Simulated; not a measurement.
# SiN+ (triplet): wave-function methods side by side at distance Si1–N2 = 6.183 Å, 6-31G

Aim: climb from Hartree-Fock through coupled cluster and multireference methods for SiN+ (triplet) at one geometry and basis, and see what each rung misses.

The runs use an electronic-structure code, Gaussian basis; 6-31G, core rule «outside noble gas», up to 6 orbitals frozen.

To be run: UHF; CCSD(T) on ROHF; CCSD(T) on UHF; BCCD(T) on ROHF; CISD as a restricted active space (open shells left free, so some higher excitations enter); CCSDT(Q) on UHF; CISDTQ; CCSDTQ on UHF; CASSCF and MRCISD+Q, 4 electrons in 4 orbitals; CASSCF and NEVPT2, 4 electrons in 4 orbitals; CASSCF and MRCISD+Q, 8 electrons in 8 orbitals; CASSCF and NEVPT2, 8 electrons in 8 orbitals; Full CI; Full CI in the symmetry of the determinant.

19 further runs of the same task are left out: 4 for a known fault of the program, 13 that didn't finish, 2 set aside as unsound or not needed. Runs told in other sessions of the task aren't counted.

### 1 The system

The geometry derives from a PBE0/def2-TZVP stationary point (not a proven minimum). One bond is set to the value named and the two fragments are kept rigid.

2 atoms, charge 1, spin multiplicity 3.

Atoms are counted from 1 here; the program's logs count them from 0.

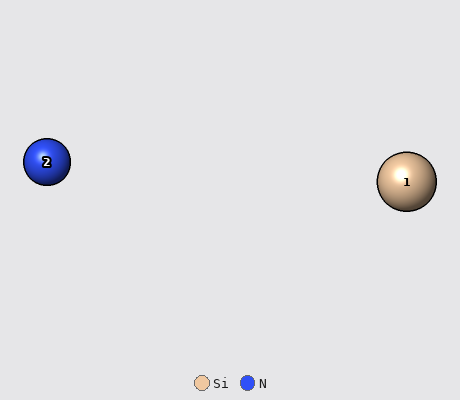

The geometry (silicon light orange, nitrogen blue); atoms are numbered from 1 in the order of the file.

In the tables R marks a restricted open-shell determinant and U an unrestricted one; 'pair' is the active space of 4 electrons in 4 orbitals; 'valence' is the active space of 8 electrons in 8 orbitals; energies count from the table's Hartree-Fock row.

### 2 UHF

Contents of in.yaml:

```yaml
crystal:
  periodic: [false, false, false]
  atoms:
    - {symbol: Si, position_ang: [0.000000, 0.000000, 0.000000]}
    - {symbol: N, position_ang: [0.000000, 0.000000, 6.183000]}
basis:
  gaussian: {orbitals: 6-31G}
total_charge: 1
magnetization: {spin_polarized: true, initial_magnetization: 2}
hamiltonian: {xc: hf}
output: {orbitals: {seedname: orbitals}}
```

Started as:

```
$ dft run in.yaml --threads 1 --pin off --events-out ev --progress --plain --max-ram 2393MiB
```

The log of the run:

```text
Functional definition: HF
  name "HF"
  cite "Fock, Z. Phys. 61, 126 (1930) doi:10.1007/BF01340294"
  parent pbe
  exchange = exact_x
  correlation = 0
272 factors; integrals over basis functions are off by at most 1.5e-4 eV
mean field evaluation 1: about -9313.4632 eV, gradient 2.8e1 eV
mean field evaluation 2: about -9313.5473 eV, gradient 2.7e1 eV
mean field evaluation 4: about -9314.3341 eV, gradient 2.4e1 eV
mean field evaluation 8: about -9330.1241 eV, gradient 1.4e1 eV
mean field evaluation 16: about -9331.6585 eV, gradient 3.8e-1 eV
mean field evaluation 32: about -9331.6600 eV, gradient 5.5e-2 eV
mean field evaluation 64: about -9331.6601 eV, gradient 3.2e-3 eV
mean field evaluation 96: about -9331.6586 eV, gradient 2.3e-1 eV
mean field evaluation 128: about -9331.5775 eV, gradient 2.1e0 eV
mean field evaluation 160: about -9327.7388 eV, gradient 1.6e0 eV
mean field -9331.66027337 eV, -342.9321898199 hartree, gradient 4.9e-6 eV, S^2 3.004630; 4 other end points of the search recorded, 0 dependent functions left out
reference -9331.66027337 eV, -342.9321898199 hartree; 11, 9 occupied and 11, 13 virtual orbitals, 272 factors
Total energy: -9331.66027337 eV, -342.9321898199 hartree
```

Run time: 0.3 s. Hardware: 1 thread of Arm Neoverse V1, shared host.

From the report: ⟨S²⟩ of the determinant 3.005 (pure triplet: 2.00). The determinant of HF (⟨S²⟩ 3.00) is far from a pure spin state, so its energy mixes those of several spin states; that is harmless only where they are near-degenerate.

### 3 CCSD(T) on ROHF

Contents of in.yaml:

```yaml
crystal:
  periodic: [false, false, false]
  atoms:
    - {symbol: Si, position_ang: [0.000000, 0.000000, 0.000000]}
    - {symbol: N, position_ang: [0.000000, 0.000000, 6.183000]}
basis:
  gaussian: {orbitals: 6-31G}
total_charge: 1
magnetization: {spin_polarized: false, initial_magnetization: 2}
correlation: {method: ccsd_t, electrons: outside_noble_gas}
output: {forces: true}
```

The command is unchanged.

The log of the run, cut to the lines that bear on the results:

```text
Functional definition: HF
  name "HF"
  cite "Fock, Z. Phys. 61, 126 (1930) doi:10.1007/BF01340294"
  parent pbe
[...]
272 factors; integrals over basis functions are off by at most 1.5e-4 eV
[...]
mean field -9327.79518462 eV, -342.7901504281 hartree, gradient 3.9e-11 eV, S^2 2.000000; 37 other end points of the search recorded, 0 dependent functions left out
[...]
determinant -9327.79518462 eV, -342.7901504281 hartree, with singles and doubles -9330.31132666 eV, -342.8826169426 hartree
determinant -9327.79464772 eV, -342.7901306974 hartree, with singles and doubles -9330.31089901 eV, -342.8826012269 hartree
determinant -9327.78942584 eV, -342.7899387968 hartree, with singles and doubles -9330.35181111 eV, -342.8841047187 hartree
determinant -9327.76627315 eV, -342.7890879511 hartree, with singles and doubles -9330.33779334 eV, -342.8835895753 hartree
[...]
unrestricted determinant -9331.66027337 eV, -342.9321898199 hartree, S^2 3.0046
6 core orbitals not correlated: weight in the atoms' cores, before any rotation towards them, 1.000 or more for the frozen orbitals, at most 0.000 for the correlated occupied ones
reference -9325.35559312 eV, -342.7004970940 hartree; 5, 3 occupied and 11, 13 virtual orbitals, 272 factors
second order -6.67718312 eV of doubles, -0.18464840 eV of singles
cycle   1  -8.05328162 eV  change    1.4e-6 eV  update   1.5e-6
[...]
cycle  18  -8.05326989 eV  change    4.1e-9 eV  update   4.0e-9
perturbative correction -0.00389408 eV, -0.0001431047 hartree
WARN: these amplitudes may be one of several solutions (largest doubles amplitude 0.11, level shift 12.30 eV)
[...]
Total energy: -9333.41275708 eV, -342.9965924082 hartree
Atom 0 at     0.000000     0.000000     0.000000 Å, force     0.000000    -0.000000    -0.000310 eV/Å
Atom 1 at     0.000000     0.000000     6.183000 Å, force    -0.000000     0.000000     0.000310 eV/Å
Dipole moment:     0.000000    -0.000000    -2.073367 e Å
```

It took 4 s on 1 thread of Arm Neoverse V1, shared host.

From the report: correlation -8.0572 eV; T1 0.412; largest double amplitude 0.11. The report flags that the cluster equations may have other roots.

### 4 CCSD(T) on UHF

Changes to in.yaml since step 3:

```diff
@@ -8,3 +8,3 @@
 total_charge: 1
-magnetization: {spin_polarized: false, initial_magnetization: 2}
+magnetization: {spin_polarized: true, initial_magnetization: 2}
 correlation: {method: ccsd_t, electrons: outside_noble_gas}
```

The command is unchanged.

The log of the run, cut to the lines that bear on the results:

```text
Functional definition: HF
  name "HF"
  cite "Fock, Z. Phys. 61, 126 (1930) doi:10.1007/BF01340294"
  parent pbe
[...]
272 factors; integrals over basis functions are off by at most 1.5e-4 eV
[...]
mean field -9331.66027337 eV, -342.9321898199 hartree, gradient 9.7e-7 eV, S^2 3.004630; 16 other end points of the search recorded, 0 dependent functions left out
determinant -9331.66027337 eV, -342.9321898199 hartree, with singles and doubles -9333.40868160 eV, -342.9964426371 hartree
determinant -9331.65967576 eV, -342.9321678579 hartree, with singles and doubles -9333.40808971 eV, -342.9964208854 hartree
determinant -9329.66596111 eV, -342.8589001960 hartree, with singles and doubles -9328.09788263 eV, -342.8012743749 hartree
determinant -9329.66542315 eV, -342.8588804264 hartree, with singles and doubles -9328.08810117 eV, -342.8009149129 hartree
[...]
determinant -9331.65967576 eV, -342.9321678579 hartree, with singles and doubles -9333.40819807 eV, -342.9964248679 hartree
6 core orbitals not correlated: weight in the atoms' cores, before any rotation towards them, 1.000 or more for the frozen orbitals, at most 0.000 for the correlated occupied ones
reference -9331.66027337 eV, -342.9321898199 hartree; 5, 3 occupied and 11, 13 virtual orbitals, 272 factors
second order -1.21268655 eV of doubles, -0.00000000 eV of singles
cycle   1  -1.74851138 eV  change   -5.4e-6 eV  update   4.8e-6
[...]
cycle  11  -1.74851628 eV  change   -1.2e-9 eV  update  9.3e-10
perturbative correction -0.00571443 eV, -0.0002100015 hartree
[...]
Total energy: -9333.41450409 eV, -342.9966566097 hartree
Atom 0 at     0.000000     0.000000     0.000000 Å, force     0.000000     0.000000     0.002852 eV/Å
Atom 1 at     0.000000     0.000000     6.183000 Å, force     0.000000     0.000000    -0.002852 eV/Å
Dipole moment:    -0.000000     0.000000    -2.043294 e Å
```

It took 1.9 s on 1 thread of Arm Neoverse V1, shared host.

From the report: ⟨S²⟩ of the determinant 3.005 (pure triplet: 2.00); correlation -1.7542 eV; T1 0.004; largest double amplitude 0.12. The determinant of CCSD(T) (⟨S²⟩ 3.00) is far from a pure spin state, so its energy mixes those of several spin states; high orders of coupled cluster remove much of that, low ones don't.

### 5 BCCD(T) on ROHF

Contents of in.yaml:

```yaml
crystal:
  periodic: [false, false, false]
  atoms:
    - {symbol: Si, position_ang: [0.000000, 0.000000, 0.000000]}
    - {symbol: N, position_ang: [0.000000, 0.000000, 6.183000]}
basis:
  gaussian: {orbitals: 6-31G}
total_charge: 1
magnetization: {spin_polarized: false, initial_magnetization: 2}
correlation: {method: bccd_t, electrons: outside_noble_gas}
```

The command is unchanged.

The log of the run, cut to the lines that bear on the results:

```text
Functional definition: HF
  name "HF"
  cite "Fock, Z. Phys. 61, 126 (1930) doi:10.1007/BF01340294"
  parent pbe
[...]
272 factors; integrals over basis functions are off by at most 1.5e-4 eV
[...]
mean field -9327.79518462 eV, -342.7901504281 hartree, gradient 3.9e-11 eV, S^2 2.000000; 37 other end points of the search recorded, 0 dependent functions left out
[...]
determinant -9327.79518462 eV, -342.7901504281 hartree, with singles and doubles -9330.31132666 eV, -342.8826169426 hartree
determinant -9327.79464772 eV, -342.7901306974 hartree, with singles and doubles -9330.31089901 eV, -342.8826012269 hartree
determinant -9327.78942584 eV, -342.7899387968 hartree, with singles and doubles -9330.35181111 eV, -342.8841047187 hartree
determinant -9327.76627315 eV, -342.7890879511 hartree, with singles and doubles -9330.33779334 eV, -342.8835895753 hartree
[...]
determinant -9324.31973318 eV, -342.6624299433 hartree, with singles and doubles -9331.38469414 eV, -342.9220624701 hartree
determinant -9324.31973318 eV, -342.6624299433 hartree, with singles and doubles -9333.40565453 eV, -342.9963313943 hartree
unrestricted determinant -9331.66027337 eV, -342.9321898199 hartree, S^2 3.0046
6 core orbitals not correlated: weight in the atoms' cores, before any rotation towards them, 1.000 or more for the frozen orbitals, at most 0.000 for the correlated occupied ones
reference -9325.35559312 eV, -342.7004970940 hartree; 5, 3 occupied and 11, 13 virtual orbitals, 272 factors
second order -6.67718312 eV of doubles, -0.18464840 eV of singles
cycle   1  -8.34687736 eV  change   -2.9e-1 eV  update   6.5e-2
[...]
cycle  17  -8.04985836 eV  change   -4.3e-7 eV  update   1.3e-6
perturbative correction -0.00635059 eV, -0.0002333799 hartree
WARN: these amplitudes may be one of several solutions (largest doubles amplitude 0.12, level shift 12.30 eV)
Total energy: -9333.41180207 eV, -342.9965573122 hartree
```

Run time: 3.9 s. Hardware: 1 thread of Arm Neoverse V1, shared host.

From the report: correlation -8.0562 eV; largest double amplitude 0.12. The report flags that the cluster equations may have other roots.

### 6 CISD as a restricted active space (open shells left free, so some higher excitations enter)

Changes to in.yaml since step 5:

```diff
@@ -9,2 +9,2 @@
 magnetization: {spin_polarized: false, initial_magnetization: 2}
-correlation: {method: bccd_t, electrons: outside_noble_gas}
+correlation: {active_space: {ras: {orbitals: [3, 2, 11], electrons: 8, max_holes: 2, max_particles: 2}, fixed_orbitals: true}}
```

The command is unchanged.

The log of the run, cut to the lines that bear on the results:

```text
Functional definition: HF
  name "HF"
  cite "Fock, Z. Phys. 61, 126 (1930) doi:10.1007/BF01340294"
  parent pbe
[...]
272 factors; integrals over basis functions are off by at most 1.5e-4 eV
[...]
mean field -9327.79518462 eV, -342.7901504281 hartree, gradient 1.7e-6 eV, S^2 2.000000; 32 other end points of the search recorded, 0 dependent functions left out
reference -9327.79518462 eV, -342.7901504281 hartree; 11, 9 occupied and 11, 13 virtual orbitals, 272 factors
state -9332.04866516 eV, -342.9464629548 hartree
Total energy: -9332.04866516 eV, -342.9464629548 hartree
```

Wall time 1.4 s (1 thread of Arm Neoverse V1, shared host).

From the report: 2,662 determinants.

### 7 CCSDT(Q) on UHF

Contents of in.yaml:

```yaml
crystal:
  periodic: [false, false, false]
  atoms:
    - {symbol: Si, position_ang: [0.000000, 0.000000, 0.000000]}
    - {symbol: N, position_ang: [0.000000, 0.000000, 6.183000]}
basis:
  gaussian: {orbitals: 6-31G}
total_charge: 1
magnetization: {spin_polarized: true, initial_magnetization: 2}
correlation: {method: ccsdt_q, electrons: outside_noble_gas}
```

The command is unchanged.

The log of the run, cut to the lines that bear on the results:

```text
Functional definition: HF
  name "HF"
  cite "Fock, Z. Phys. 61, 126 (1930) doi:10.1007/BF01340294"
  parent pbe
[...]
420 factors; integrals over basis functions are off by at most 6.5e-8 eV
[...]
mean field -9331.66028659 eV, -342.9321903055 hartree, gradient 8.4e-7 eV, S^2 3.004630; 16 other end points of the search recorded, 0 dependent functions left out
determinant -9331.66028659 eV, -342.9321903055 hartree, with singles and doubles -9333.40869982 eV, -342.9964433066 hartree
determinant -9331.65968900 eV, -342.9321683446 hartree, with singles and doubles -9333.40810781 eV, -342.9964215509 hartree
determinant -9329.66597237 eV, -342.8589006099 hartree, with singles and doubles -9328.09878941 eV, -342.8013076985 hartree
determinant -9329.66543449 eV, -342.8588808431 hartree, with singles and doubles -9328.08910053 eV, -342.8009516388 hartree
[...]
determinant -9329.66486250 eV, -342.8588598230 hartree, with singles and doubles -9328.10382597 eV, -342.8014927887 hartree
determinant -9331.66028659 eV, -342.9321903055 hartree, with singles and doubles -9333.40879743 eV, -342.9964468937 hartree
determinant -9331.65968900 eV, -342.9321683446 hartree, with singles and doubles -9333.40821630 eV, -342.9964255376 hartree
6 core orbitals not correlated: weight in the atoms' cores, before any rotation towards them, 1.000 or more for the frozen orbitals, at most 0.000 for the correlated occupied ones
reference -9331.66028659 eV, -342.9321903055 hartree; 5, 3 occupied and 11, 13 virtual orbitals, 420 factors
second order -1.21270261 eV of doubles, -0.00000000 eV of singles
cycle   1  -1.55255808 eV  change   -3.4e-1 eV  update   5.5e-2
[...]
cycle  11  -1.75589179 eV  change    3.5e-7 eV  update   9.1e-7
perturbative correction -0.00015674 eV, -0.0000057599 hartree
Total energy: -9333.41633511 eV, -342.9967238985 hartree
```

It took 4 s on 1 thread of Arm Neoverse V1, shared host.

From the report: ⟨S²⟩ of the determinant 3.005 (pure triplet: 2.00); correlation -1.7560 eV; T1 0.004; largest double amplitude 0.12. The determinant of CCSDT(Q) (⟨S²⟩ 3.00) is far from a pure spin state, so its energy mixes those of several spin states; high orders of coupled cluster remove much of that, low ones don't.

### 8 CISDTQ

Contents of in.yaml:

```yaml
crystal:
  periodic: [false, false, false]
  atoms:
    - {symbol: Si, position_ang: [0.000000, 0.000000, 0.000000]}
    - {symbol: N, position_ang: [0.000000, 0.000000, 6.183000]}
basis:
  gaussian: {orbitals: 6-31G}
total_charge: 1
magnetization: {spin_polarized: false, initial_magnetization: 2}
correlation: {active_space: {ras: {orbitals: [3, 2, 11], electrons: 8, max_holes: 4, max_particles: 4}, fixed_orbitals: true}}
```

Same command.

The log of the run, cut to the lines that bear on the results:

```text
Functional definition: HF
  name "HF"
  cite "Fock, Z. Phys. 61, 126 (1930) doi:10.1007/BF01340294"
  parent pbe
[...]
272 factors; integrals over basis functions are off by at most 1.5e-4 eV
[...]
mean field -9327.79518462 eV, -342.7901504281 hartree, gradient 1.7e-6 eV, S^2 2.000000; 32 other end points of the search recorded, 0 dependent functions left out
reference -9327.79518462 eV, -342.7901504281 hartree; 11, 9 occupied and 11, 13 virtual orbitals, 272 factors
state -9333.38703658 eV, -342.9956471975 hartree
Total energy: -9333.38703658 eV, -342.9956471975 hartree
```

It took 3.7 s on 1 thread of Arm Neoverse V1, shared host.

From the report: 142,534 determinants.

### 9 CCSDTQ on UHF

Contents of in.yaml:

```yaml
crystal:
  periodic: [false, false, false]
  atoms:
    - {symbol: Si, position_ang: [0.000000, 0.000000, 0.000000]}
    - {symbol: N, position_ang: [0.000000, 0.000000, 6.183000]}
basis:
  gaussian: {orbitals: 6-31G}
total_charge: 1
magnetization: {spin_polarized: true, initial_magnetization: 2}
correlation: {method: ccsdtq, electrons: outside_noble_gas}
```

Launched as before.

The log of the run, cut to the lines that bear on the results:

```text
Functional definition: HF
  name "HF"
  cite "Fock, Z. Phys. 61, 126 (1930) doi:10.1007/BF01340294"
  parent pbe
[...]
420 factors; integrals over basis functions are off by at most 6.5e-8 eV
[...]
mean field -9331.66028659 eV, -342.9321903055 hartree, gradient 8.4e-7 eV, S^2 3.004630; 16 other end points of the search recorded, 0 dependent functions left out
determinant -9331.66028659 eV, -342.9321903055 hartree, with singles and doubles -9333.40869982 eV, -342.9964433066 hartree
determinant -9331.65968900 eV, -342.9321683446 hartree, with singles and doubles -9333.40810781 eV, -342.9964215509 hartree
determinant -9329.66597237 eV, -342.8589006099 hartree, with singles and doubles -9328.09878941 eV, -342.8013076985 hartree
determinant -9329.66543449 eV, -342.8588808431 hartree, with singles and doubles -9328.08910053 eV, -342.8009516388 hartree
[...]
determinant -9329.66530720 eV, -342.8588761654 hartree, with singles and doubles -9328.10021521 eV, -342.8013600956 hartree
determinant -9329.66486250 eV, -342.8588598230 hartree, with singles and doubles -9328.10382597 eV, -342.8014927887 hartree
determinant -9331.66028659 eV, -342.9321903055 hartree, with singles and doubles -9333.40879743 eV, -342.9964468937 hartree
determinant -9331.65968900 eV, -342.9321683446 hartree, with singles and doubles -9333.40821630 eV, -342.9964255376 hartree
6 core orbitals not correlated: weight in the atoms' cores, before any rotation towards them, 1.000 or more for the frozen orbitals, at most 0.000 for the correlated occupied ones
reference -9331.66028659 eV, -342.9321903055 hartree; 5, 3 occupied and 11, 13 virtual orbitals, 420 factors
second order -1.21270261 eV of doubles, -0.00000000 eV of singles
cycle   1  -1.55255808 eV  change   -3.4e-1 eV  update   5.5e-2
[...]
cycle  18  -1.75609634 eV  change   -1.7e-8 eV  update   1.0e-6
Total energy: -9333.41638292 eV, -342.9967256555 hartree
```

Wall time 22 s (1 thread of Arm Neoverse V1, shared host).

From the report: ⟨S²⟩ of the determinant 3.005 (pure triplet: 2.00); correlation -1.7561 eV; T1 0.004; largest double amplitude 0.12. The determinant of CCSDTQ (⟨S²⟩ 3.00) is far from a pure spin state, so its energy mixes those of several spin states; high orders of coupled cluster remove much of that, low ones don't.

### 10 CASSCF and MRCISD+Q, 4 electrons in 4 orbitals

Contents of in.yaml:

```yaml
crystal:
  periodic: [false, false, false]
  atoms:
    - {symbol: Si, position_ang: [0.000000, 0.000000, 0.000000]}
    - {symbol: N, position_ang: [0.000000, 0.000000, 6.183000]}
basis:
  gaussian: {orbitals: 6-31G}
total_charge: 1
magnetization: {spin_polarized: false, initial_magnetization: 2}
correlation: {method: fic_mrcisd_q, electrons: outside_noble_gas, active_space: {window: {electrons: 4, orbitals: 4}}}
```

Launched as before.

The log of the run, cut to the lines that bear on the results:

```text
Functional definition: HF
  name "HF"
  cite "Fock, Z. Phys. 61, 126 (1930) doi:10.1007/BF01340294"
  parent pbe
[...]
272 factors; integrals over basis functions are off by at most 1.5e-4 eV
[...]
mean field -9327.79518462 eV, -342.7901504281 hartree, gradient 1.7e-6 eV, S^2 2.000000; 32 other end points of the search recorded, 0 dependent functions left out
reference -9327.79518462 eV, -342.7901504281 hartree; 11, 9 occupied and 11, 13 virtual orbitals, 272 factors
state -9331.57945147 eV, -342.9292196697 hartree
contracted CI cycle   1: correlation 0.00000000 eV, 0.0000000000 hartree, residual 9.20e0 eV
contracted CI cycle   2: correlation -1.73093168 eV, -0.0636105658 hartree, residual 1.35e0 eV
contracted CI cycle   3: correlation -1.77047150 eV, -0.0650636275 hartree, residual 2.16e-1 eV
[...]
contracted CI cycle  21: correlation -2.12929922 eV, -0.0782503031 hartree, residual 2.93e-4 eV
contracted CI cycle  22: correlation -2.12929923 eV, -0.0782503033 hartree, residual 6.04e-4 eV
contracted CI cycle  23: correlation -2.12929916 eV, -0.0782503008 hartree, residual 1.96e-3 eV
contracted CI cycle  24: correlation -2.12929920 eV, -0.0782503024 hartree, residual 5.18e-4 eV
contracted CI cycle  25: correlation -2.12929921 eV, -0.0782503027 hartree, residual 3.13e-4 eV
contracted CI cycle  26: correlation -2.12929921 eV, -0.0782503028 hartree, residual 1.58e-4 eV
contracted CI cycle  27: correlation -2.12929921 eV, -0.0782503029 hartree, residual 9.82e-5 eV
contracted CI cycle  28: correlation -2.12929922 eV, -0.0782503029 hartree, residual 4.69e-5 eV
state -9328.08022457 eV, -342.8006254531 hartree; corrected -9330.46617581 eV, -342.8883075441 hartree
state -9331.57945147 eV, -342.9292196697 hartree; corrected -9333.44321202 eV, -342.9977116065 hartree
[...]
Total energy: -9333.44321202 eV, -342.9977116065 hartree
```

Run time: 4.7 s. Hardware: 1 thread of Arm Neoverse V1, shared host.

From the report: 10 determinants; active occupations 1.00, 1.00, 1.00, 1.00.

[end of part 1 of 2]
